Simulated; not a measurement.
# Ca: electron–phonon coupling and the meshes behind it

Calcium (Ca, space group Fm3̄m, No. 225); a = 5.524 Å. Computed with PBE. λ is the coupling constant of electrons and phonons, and the mesh of the coupling is the one on which the scattering of electrons was summed.

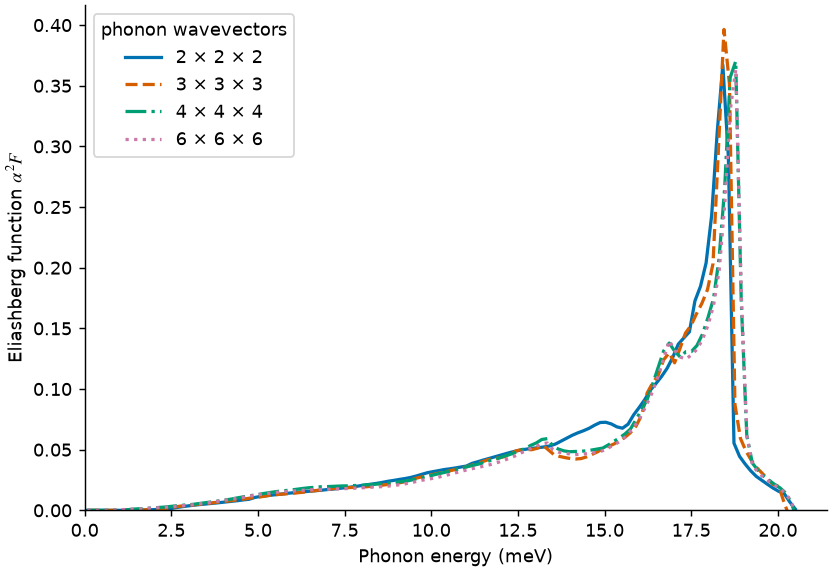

| phonon wavevectors | k-points | mesh of the coupling | λ | resistivity at 300 K (μΩ cm) |
| --- | --- | --- | --- | --- |
| 2 × 2 × 2 | 8 × 8 × 8 | 12 × 12 × 12 | 0.140 | 8.41 |
| 3 × 3 × 3 | 9 × 9 × 9 | 12 × 12 × 12 | 0.135 | 8.39 |
| 4 × 4 × 4 | 16 × 16 × 16 | 24 × 24 × 24 | 0.144 | 8.60 |
| 6 × 6 × 6 | 18 × 18 × 18 | 32 × 32 × 32 | 0.137 | 8.54 |

From the coarsest to the finest set of meshes λ goes from 0.140 to 0.137; the last step changes it by 4.9 %. The table tells which of the meshes change from run to run. Halving the mesh of the coupling within the last run changes λ by 7 %, so it is settled no better than that. How far the last value still is from that of endlessly fine meshes can't be read off these runs.

Measured cost of the runs behind these results (DFPT phonons and electron-phonon coupling, PBE, Ca, 1 atom, cutoff 420 eV), all on 1 × NVIDIA GB200 (shared by up to 2 runs) with 16 threads of Arm Neoverse V2, shared host:

| k-mesh | q-mesh | dense mesh | wall time |
| --- | --- | --- | --- |
| 8×8×8 | 2×2×2 | 12×12×12 | 6.8 s |
| 9×9×9 | 3×3×3 | 12×12×12 | 9.3 s |
| 16×16×16 | 4×4×4 | 24×24×24 | 27 s |
| 18×18×18 | 6×6×6 | 32×32×32 | 73 s |
